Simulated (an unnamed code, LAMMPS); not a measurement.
**A frame of liquid Al2O3 from 2400 K (105 atoms): geometry optimisation**

Aim: bring a frame of liquid Al2O3 from 2400 K (105 atoms) to a nearby minimum of the energy and see what moves.

Calculated with the unnamed code; Kohn-Sham DFT, r2SCAN, PAW (set soft_2), plane waves.

## 1. The starting structure

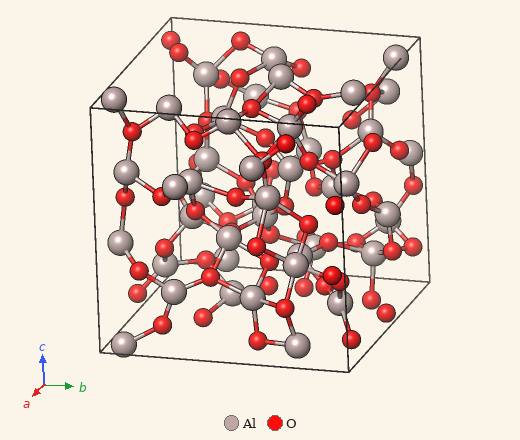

Start, viewed slightly off an axis; aluminium light grey, oxygen red. Bonds to atoms that aren't drawn are left out. Some periodic images of atoms are drawn too.

The cell holds 105 atoms: 42 Al and 63 O. Cell: a = 10.676 Å, b = 10.676 Å, c = 10.676 Å, α = 90.0°, β = 90.0°, γ = 90.0°. 105 atoms (42 Al, 63 O) placed at random at 2.92 g/cm³, melted at 4500 K for 20 ps at fixed volume with the Morse and Coulomb pair potential with partial charges (Pedone, Malavasi, Menziani, Cormack and Segre, J. Phys. Chem. B 110, 11780 (2006)). Snapshot at the end of a hold of 20 ps at 2400 K and fixed volume.

What the set-up can't give: The network of bonds at the start is that of the classical potential that made the cell. Sampling is at Γ alone, for a cell whose shortest periodic width is 11 Å.

## 2. How the cell was made

A classical potential makes the cell.

This step: classical MD, Morse and Coulomb pair potential with partial charges (Pedone, Malavasi, Menziani, Cormack and Segre, J. Phys. Chem. B 110, 11780 (2006)) (LAMMPS 22 Jul 2025 - Update 4).

Input file in.lmp:

```
# melt-quench of Al42O63
units metal
atom_style charge
boundary p p p
region box block 0 10.6756 0 10.6756 0 10.6756
create_box 2 box
mass 1 26.9815   # Al
mass 2 15.9990   # O
create_atoms 1 random 42 642318 NULL overlap 1.5 maxtry 2000
create_atoms 2 random 63 642325 NULL overlap 1.5 maxtry 2000
pair_style hybrid/overlay pedone 5.5 coul/long 8.0
pair_coeff * * coul/long
pair_coeff 1 2 pedone 0.361581 1.900442 2.164818 0.9   # Al-O
pair_coeff 2 2 pedone 0.042395 1.379316 3.618701 22   # O-O
set type 1 charge 1.8
set type 2 charge -1.2
kspace_style pppm 1.0e-4
neigh_modify delay 0 every 1 check yes
thermo_style custom step time temp pe press density
thermo_modify norm yes
timestep 0.002
thermo 100
min_style cg
minimize 1e-4 1e-4 200 2000
reset_timestep 0
velocity all create 4500 642319 mom yes dist gaussian
fix lim all nve/limit 0.05
fix lan all langevin 4500 4500 0.2 642320 zero yes
thermo 500
run 1000 post no
unfix lim
unfix lan
thermo 1666
fix md all nvt temp 4500 4500 0.2
run 10000 post no
unfix md
thermo 1666
fix md all nvt temp 4500 2400 0.2
run 5000 post no
unfix md
compute msd all msd com yes
thermo 2500
fix md all nvt temp 2400 2400 0.2
run 10000 post no
print "== T2400: mean square displacement over the hold $(c_msd[4]:%.2f) A^2"
unfix md
uncompute msd
write_dump all custom T2400.dump id type xs ys zs modify sort id
```

Command:

```bash
> lmp -in in.lmp -log none -nocite
```

Output:

```text
LAMMPS (22 Jul 2025 - Update 4)
Created orthogonal box = (0 0 0) to (10.6756 10.6756 10.6756)
Created 42 atoms
Created 63 atoms
PPPM initialization ...
  G vector (1/distance) = 0.38433252
  grid = 12 12 12
  estimated relative force accuracy = 4.974365e-05
   Step          Time           Temp          PotEng         Press         Density
         0   0              0             -2.957401       632125.74      2.9222765
        75   0.15           0             -13.439458     -85183.748      2.9222765
Minimization stats:
  Stopping criterion = energy tolerance
  Energy initial, next-to-last, final =
      -2.9574010468615  -13.4384189956391  -13.4394578481977
  Force two-norm initial, final = 289.14014 1.8209282
  Iterations, force evaluations = 75 94
   Step          Time           Temp          PotEng         Press         Density
         0   0              4500          -13.439458     -32076.633      2.9222765
       500   1              2051.0764     -13.173411     -56513.514      2.9222765
      1000   2              2109.0233     -13.170793     -44723.296      2.9222765
   Step          Time           Temp          PotEng         Press         Density
      1000   2              2109.0233     -13.170793     -44723.296      2.9222765
      1666   3.332          4790.1588     -12.715454      8698.7454      2.9222765
      3332   6.664          4384.4965     -12.901641     -1113.168       2.9222765
      4998   9.996          4001.5393     -12.725674      24679.357      2.9222765
      6664   13.328         3781.692      -12.826473     -20930.17       2.9222765
      8330   16.66          4839.4259     -12.780157      34146.9        2.9222765
      9996   19.992         4120.4495     -12.840742     -12122.798      2.9222765
[... 1 line left out ...]
   Step          Time           Temp          PotEng         Press         Density
[... 5 lines left out ...]
   Step          Time           Temp          PotEng         Press         Density
[... 2 lines left out ...]
     20000   40             2145.3695     -13.142875     -80370.123      2.9222765
     22500   45             2391.4713     -13.162188     -34325.086      2.9222765
     25000   50             2328.99       -13.166733     -30006.293      2.9222765
     26000   52             2250.2814     -13.133501     -53318.781      2.9222765
== T2400: mean square displacement over the hold 27.44 A^2
```

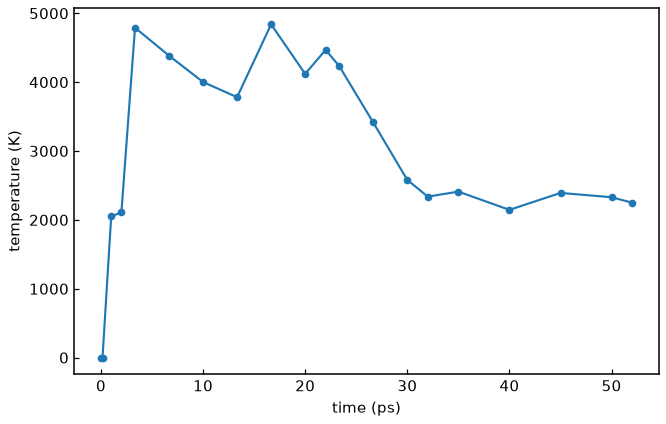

Temperature, plotted against time.

## 3. Single point at the start

A single point comes first, to see the forces before anything moves.

Input file input.yaml:

```yaml
crystal:
  lattice:
    - [10.6756, 0.0, 0.0]
    - [0.0, 10.6756, 0.0]
    - [0.0, 0.0, 10.6756]
  atoms:
    - { symbol: Al, position: [0.60576, 0.88668, 0.61649] }
    - { symbol: Al, position: [0.84633, 0.25531, 0.21184] }
    - { symbol: Al, position: [0.17458, 0.59835, 0.1749] }
    - { symbol: Al, position: [0.10382, 0.3831, 0.30899] }
    - { symbol: Al, position: [0.28757, 0.87726, 0.21335] }
    - { symbol: Al, position: [0.66831, 0.86355, 0.15048] }
    - { symbol: Al, position: [0.98207, 0.63684, 0.79708] }
    - { symbol: Al, position: [0.80848, 0.55943, 0.19835] }
    - { symbol: Al, position: [0.789, 0.02789, 0.37325] }
    - { symbol: Al, position: [0.05762, 0.1149, 0.3043] }
    - { symbol: Al, position: [0.19796, 0.47552, 0.94042] }
    - { symbol: Al, position: [0.24144, 0.26542, 0.12444] }
    - { symbol: Al, position: [0.41481, 0.33752, 0.76715] }
    - { symbol: Al, position: [0.05192, 0.87636, 0.78776] }
    - { symbol: Al, position: [0.49005, 0.36989, 0.08433] }
    - { symbol: Al, position: [0.48011, 0.0996, 0.17728] }
    - { symbol: Al, position: [0.35308, 0.4665, 0.35952] }
    - { symbol: Al, position: [0.0101, 0.53768, 0.50399] }
    - { symbol: Al, position: [0.45055, 0.61061, 0.59778] }
    - { symbol: Al, position: [0.66788, 0.42507, 0.3803] }
    - { symbol: Al, position: [0.53098, 0.23405, 0.40389] }
    - { symbol: Al, position: [0.1996, 0.96827, 0.98798] }
    - { symbol: Al, position: [0.49033, 0.64759, 0.25955] }
    - { symbol: Al, position: [0.79237, 0.63031, 0.60691] }
    - { symbol: Al, position: [0.05213, 0.86019, 0.25855] }
    - { symbol: Al, position: [0.21699, 0.20551, 0.86403] }
    - { symbol: Al, position: [0.27236, 0.21251, 0.53939] }
    - { symbol: Al, position: [0.64374, 0.68118, 0.84484] }
    - { symbol: Al, position: [0.43705, 0.58264, 0.96676] }
    - { symbol: Al, position: [0.31453, 0.89322, 0.72165] }
    - { symbol: Al, position: [0.3874, 0.9739, 0.41789] }
    - { symbol: Al, position: [0.00177, 0.32967, 0.70367] }
    - { symbol: Al, position: [0.47452, 0.88536, 0.9393] }
    - { symbol: Al, position: [0.0739, 0.96664, 0.55205] }
    - { symbol: Al, position: [0.81394, 0.7405, 0.34895] }
    - { symbol: Al, position: [0.90127, 0.06351, 0.002] }
    - { symbol: Al, position: [0.84981, 0.74673, 0.03377] }
    - { symbol: Al, position: [0.7428, 0.23026, 0.92406] }
    - { symbol: Al, position: [0.84802, 0.08407, 0.68742] }
    - { symbol: Al, position: [0.73157, 0.29904, 0.62322] }
    - { symbol: Al, position: [0.76558, 0.47483, 0.89596] }
    - { symbol: Al, position: [0.28478, 0.72597, 0.47211] }
    - { symbol: O, position: [0.56924, 0.26955, 0.76034] }
    - { symbol: O, position: [0.769, 0.04768, 0.55402] }
    - { symbol: O, position: [0.07978, 0.54427, 0.86692] }
    - { symbol: O, position: [0.67357, 0.58634, 0.29896] }
    - { symbol: O, position: [0.29265, 0.22898, 0.70368] }
    - { symbol: O, position: [0.81407, 0.95323, 0.06143] }
    - { symbol: O, position: [0.26674, 0.36614, 0.45631] }
    - { symbol: O, position: [0.87088, 0.21234, 0.08197] }
    - { symbol: O, position: [0.26513, 0.4545, 0.24924] }
    - { symbol: O, position: [0.05565, 0.01306, 0.92854] }
    - { symbol: O, position: [0.39687, 0.1291, 0.45301] }
    - { symbol: O, position: [0.05003, 0.72878, 0.65993] }
    - { symbol: O, position: [0.52183, 0.99772, 0.06562] }
    - { symbol: O, position: [0.37069, 0.72467, 0.27752] }
    - { symbol: O, position: [0.81379, 0.10202, 0.842] }
    - { symbol: O, position: [0.47336, 0.51117, 0.12043] }
    - { symbol: O, position: [0.63787, 0.29791, 0.03352] }
    - { symbol: O, position: [0.61162, 0.14455, 0.29514] }
    - { symbol: O, position: [0.78493, 0.38478, 0.26003] }
    - { symbol: O, position: [0.00449, 0.49703, 0.66088] }
    - { symbol: O, position: [0.47241, 0.7228, 0.9021] }
    - { symbol: O, position: [0.22117, 0.97467, 0.61802] }
    - { symbol: O, position: [0.13698, 0.24204, 0.23617] }
    - { symbol: O, position: [0.8966, 0.61342, 0.44387] }
    - { symbol: O, position: [0.97881, 0.96503, 0.6713] }
    - { symbol: O, position: [0.87742, 0.12919, 0.2984] }
    - { symbol: O, position: [0.69246, 0.77068, 0.96328] }
    - { symbol: O, position: [0.43317, 0.57486, 0.43605] }
    - { symbol: O, position: [0.88976, 0.71532, 0.1982] }
    - { symbol: O, position: [0.16431, 0.60738, 0.41712] }
    - { symbol: O, position: [0.13357, 0.12962, 0.46717] }
    - { symbol: O, position: [0.00591, 0.38541, 0.41193] }
    - { symbol: O, position: [0.20744, 0.86598, 0.83775] }
    - { symbol: O, position: [0.32987, 0.87475, 0.03858] }
    - { symbol: O, position: [0.3537, 0.74938, 0.61116] }
    - { symbol: O, position: [0.11443, 0.97653, 0.18422] }
    [... 21 atom lines left out ...]
    - { symbol: O, position: [0.89834, 0.23982, 0.61943] }
    - { symbol: O, position: [0.60129, 0.73843, 0.69417] }
    - { symbol: O, position: [0.05534, 0.527, 0.16661] }
    - { symbol: O, position: [0.74037, 0.4848, 0.57822] }
    - { symbol: O, position: [0.51037, 0.91196, 0.49784] }
    - { symbol: O, position: [0.99815, 0.94907, 0.39056] }
kpoints:
  mp_grid: { grid: [1, 1, 1] }
hamiltonian:
  xc: r2scan
scf:
  occupations: { method: fermi_dirac, width: 0.207 }
output:
  forces: true
  stress: true
  populations: intrinsic
  dos:
    method: { smearing: { sigma: 0.1 } }
    de: 0.1
    projected: { site_lists: { Al: [Al], O: [O] } }
  eigenvalues: true
```

Command:

```bash
> dft run input.yaml --threads 4 --pin off --max-ram 8192MiB --backend cpu --events-out ev --progress --plain --runs-dir out
```

Output:

```text
band count auto-derived: 372 (N_el = 504.0; filled up to band 252; 357 by the electrons, moments and atoms)
Engine: dft, aarch64-unknown-linux-gnu
Pseudopotentials: kind: paw
Pseudopotential: Al, paw, valence charge 3, recommended cutoff 500 eV (meta_gga), Al.paw
Pseudopotential: O, paw, valence charge 6, recommended cutoff 500 eV (meta_gga), O.paw
[... 6 lines on functional and potentials left out ...]
Crystal: 105 atoms, lattice volume = 1216.681 Å³
Basis set: ecut = 500 eV, 31031 PW (Γ), exchange–correlation on 320×320×320 points (64 copies of the dense FFT grid, shifted against one another)
Bands: 372, of which v1, the nominal top of the filled ones, is band 252 counted from 1 (251 counted from 0)
Symmetry: 1 space group operations
Space group: P1 (ITA 1), of the structure as read, at distance tolerance 1.1e-4 Å
k-points: 1
[... 7 lines on functional and potentials left out ...]
Initial density: superposition of atomic densities (neutral atoms: chi_scale 0, normalization atom), corrected by the library's trained network
Initial wavefunctions: pseudopotential atomic-orbital guess
Functional: x = r2scan, c = r2scan; τ floored in thin density (d = 2e-4 eV/Å³)
SCF iter   1: F=—  HF=-58625.105641 eV  |F-HF|=—  |Δ(HF+E_count)|=         —  Δρ=9.15e-3  dr2=1.34e0  dr2_τ=6.67e0  ethr=1.77e-3  ⟨swp⟩=5.0  Hψ=1579  notcnv=0  defer=56
preconditioner: auto → Resta (q_TF=auto, 2.356 Å⁻¹)  ε∞=3.2  [insulator: Δε(μ)=2.255 eV  Ē_g=16.282 eV  σ=0.207 eV  W_gap=0.99  n_scr=256 (ndim 8)  ℏωp=23.9 eV  f_vac=0.035  D(μ)=0.11/eV (n_scr^D=0)  ε∞_Penn≈3.2]
SCF iter   2: F=—  HF=-58628.331550 eV  |F-HF|=—  |Δ(HF+E_count)|=    3.23e0  Δρ=5.51e-3  dr2=2.54e-1  dr2_τ=3.34e-2  ethr=2.65e-4  ⟨swp⟩=2.0  Hψ=722  notcnv=0  defer=78
SCF iter   3: F=—  HF=-58628.307412 eV  |F-HF|=—  |Δ(HF+E_count)|=   2.41e-2  Δρ=2.20e-3  dr2=5.70e-2  dr2_τ=6.55e-3  ethr=5.03e-5  ⟨swp⟩=2.0  Hψ=490  notcnv=0  defer=78
SCF iter   4: F=—  HF=-58628.299152 eV  |F-HF|=—  |Δ(HF+E_count)|=   8.26e-3  Δρ=9.59e-4  dr2=9.66e-3  dr2_τ=1.84e-3  ethr=1.13e-5  ⟨swp⟩=2.0  Hψ=490  notcnv=0  defer=78
SCF iter   5: F=—  HF=-58628.297749 eV  |F-HF|=—  |Δ(HF+E_count)|=   1.40e-3  Δρ=2.66e-4  dr2=7.22e-4  dr2_τ=8.60e-5  ethr=1.92e-6  ⟨swp⟩=2.0  Hψ=668  notcnv=0  defer=76
SCF iter   6: F=—  HF=-58628.297900 eV  |F-HF|=—  |Δ(HF+E_count)|=   1.51e-4  Δρ=1.41e-4  dr2=2.22e-4  dr2_τ=3.15e-5  ethr=1.43e-7  ⟨swp⟩=2.0  Hψ=497  notcnv=0  defer=76
SCF iter   7: F=—  HF=-58628.297891 eV  |F-HF|=—  |Δ(HF+E_count)|=   8.42e-6  Δρ=3.38e-5  dr2=1.27e-5  dr2_τ=1.63e-6  ethr=4.40e-8  ⟨swp⟩=2.0  Hψ=497  notcnv=0  defer=76
SCF iter   8: F=—  HF=-58628.297898 eV  |F-HF|=—  |Δ(HF+E_count)|=   7.05e-6  Δρ=1.68e-5  dr2=3.41e-6  dr2_τ=4.17e-7  ethr=2.52e-9  ⟨swp⟩=2.0  Hψ=499  notcnv=0  defer=76
SCF iter   9: F=—  HF=-58628.297899 eV  |F-HF|=—  |Δ(HF+E_count)|=   4.06e-7  Δρ=6.23e-6  dr2=4.89e-7  dr2_τ=4.90e-8  ethr=6.76e-10  ⟨swp⟩=2.0  Hψ=492  notcnv=0  defer=76
SCF iter  10: F=-58628.297899 eV  HF=-58628.297899 eV  |F-HF|=7.39e-9  |Δ(HF+E_count)|=   2.00e-8  Δρ=1.97e-6  dr2=4.29e-8  dr2_τ=4.82e-9  ethr=1.98e-11  ⟨swp⟩=16.0  Hψ=1998  notcnv=0
SCF 1 converged in 10 iterations: F = -58628.297899 eV  dr2 = 4.29e-8
  greatest PAW one-centre occupation: 0.879 electrons in one spin orbital (limit 2), on the O atom at site 96 (counted from 0), in its partial waves of l = 0
SCF converged after 10 iterations
Free energy (F): -58628.297899 eV
Harris-Foulkes:  -58628.297899 eV  (|F-HF|=7.39e-9)
Internal energy: -58628.238209 eV  (E = F + TS)
E sigma→0 (E₀):  -58628.268054 eV
Entropy (-TS):   -0.059690 eV (-0.568 meV/atom)
Fermi energy:    6.375833 eV
--- Per-component energies (eV) ---
  E_band       = -1321.310694
  E_kinetic    = 12340.986617
  E_local      = -28297.598346  (includes V_loc(G=0)·N_el)
  E_nonlocal   = 3378.696016
  E_hartree    = 10678.081064
  E_xc         = -6235.894480
  E_vxc        = -8084.248748  (∫ρ·V_xc dr)
  E_paw        = -29991.780452  (= ΣΔE_a)
  E_vpaw       = -2520.862498  (= ΣTr[D̂ρ^β])
  E_aug_tail   = 0.065827  (compensation charges beyond the density's cutoff)
  E_vtau       = 505.478165  (kinetic-family band-sum trace: ∫τ·v_τ [+ j·A + Jᵃ·Aᵃ] dr)
  E_ewald      = -20496.257639
  E_core_change = -4.536815  (= ΣΔE_core)
  E_smearing   = -0.059690  (= −TS)
  E_closure    = 0.000000  (closes the sum)
  Σ components = -58628.297899   (vs F -58628.297899, Δ=0.00e0)
--- Forces (eV/Å), atoms counted from 1 ---
  atom   1  Al    -0.05781197    -0.50048335     0.34674037
  atom   2  Al    -2.69264647     1.85829302     7.12205988
  atom   3  Al     8.53591026     4.31290765     1.72095888
  atom   4  Al     7.00807052     4.28553225    -4.13558563
  atom   5  Al     1.50000762    -3.75327784    -0.24053171
  atom   6  Al     4.79959506     7.70466800    -3.31639093
  atom   7  Al     0.60922336     1.53548998    -3.76988401
  atom   8  Al     1.66377647    -2.64563744    -1.39920346
  atom   9  Al    -2.29662163    -0.25210908     4.40433840
  atom  10  Al     0.73155755    -2.46456163     3.57503963
  atom  11  Al     0.68685202     3.56398783     0.91470509
  atom  12  Al     1.59692658     0.59235166    -2.37783745
  atom  13  Al     2.40511601     1.81682327    -2.09584171
  atom  14  Al    -1.33939878    -2.26440948     0.99065734
[...]
atom 104  O     -0.10123373    -0.06596307    -1.10379065
  atom 105  O     -0.05192287    -0.95343667     0.35855533
  max |Σ_I F_I| component: 6.80e-5 eV/Å
--- Stress (GPa, compression-positive) ---
        0.240232      -1.162010       2.585524
       -1.161963       3.187256      -0.284798
        2.585516      -0.284860      -1.640171
  P = ⅓ Tr σ = 0.5958 GPa (5.958 kbar)
--- Band table (eV) ---
  k-point 0: bands = ["-16.9186", "-16.5899", "-16.2236", "-16.1255", [... 356 levels ...], "16.2382", "16.3264", "16.3514", "16.4019", "16.4399", "16.4618", "16.5149", "16.5424", "16.6290", "16.7160", "16.7624", "16.8304"]
--- intrinsic populations: 105 sites ---
  site symbol       q [e]
     0     Al      1.6299
     1     Al      1.4710
     2     Al      1.5876
[...]
104      O      6.8845
  spilling = -0.000000 (of n_electrons = 504.000000)
```

Wall time 49 s (4 threads of Arm Neoverse V1, shared host); peak memory 3.2 GiB; 3.2 min of CPU time.

The column dr2 measures how far the density is from self-consistency, as an energy; F and HF (Harris–Foulkes) agree once it is small.

The run gave:

```yaml
free_energy: -58628.2979 eV
free_energy_per_atom: -558.3647 eV/atom
scf_cycles: 10
pressure: 0.5958 GPa
r_m_s_force_component: 2.749 eV/Å
longest_force: 12.81 eV/Å
fermi_energy: 6.376 eV
spacing_of_highest_filled_and_lowest_empty_level: 1.904 eV
```

The r.m.s. force component of 2.7 eV/Å and the pressure of 0.60 GPa set the starting point.

Neighbours are counted within 2.49 Å (O-Al).

Length of the force by element and coordination:

```csv
element,coordination,atoms,mean length of the force (eV/Å),spread,least,most
Al,all,42,4.60,2.32,0.612,9.72
Al,3,1,7.84,0,7.84,7.84
Al,4,25,4.54,2.15,0.612,9.72
Al,5,15,4.51,2.57,1.44,9.66
Al,6,1,4.05,0,4.05,4.05
O,all,63,3.77,2.44,0.374,12.8
O,2,13,3.64,3.12,0.800,12.3
O,3,42,3.83,2.02,0.917,12.8
O,4,8,3.66,3.08,0.374,10.4
```

(Continued in part 2 of 3.)

[Logs are printed without paths, hosts, clocks, repeated set-up lines and the standing remarks that a program may print on its own settings, such as how far it seeks lower states.]

[Hosts, paths, dates, database ids (printed as entryN), source tags and the programs' standing remarks are cut or masked in the printed files.]
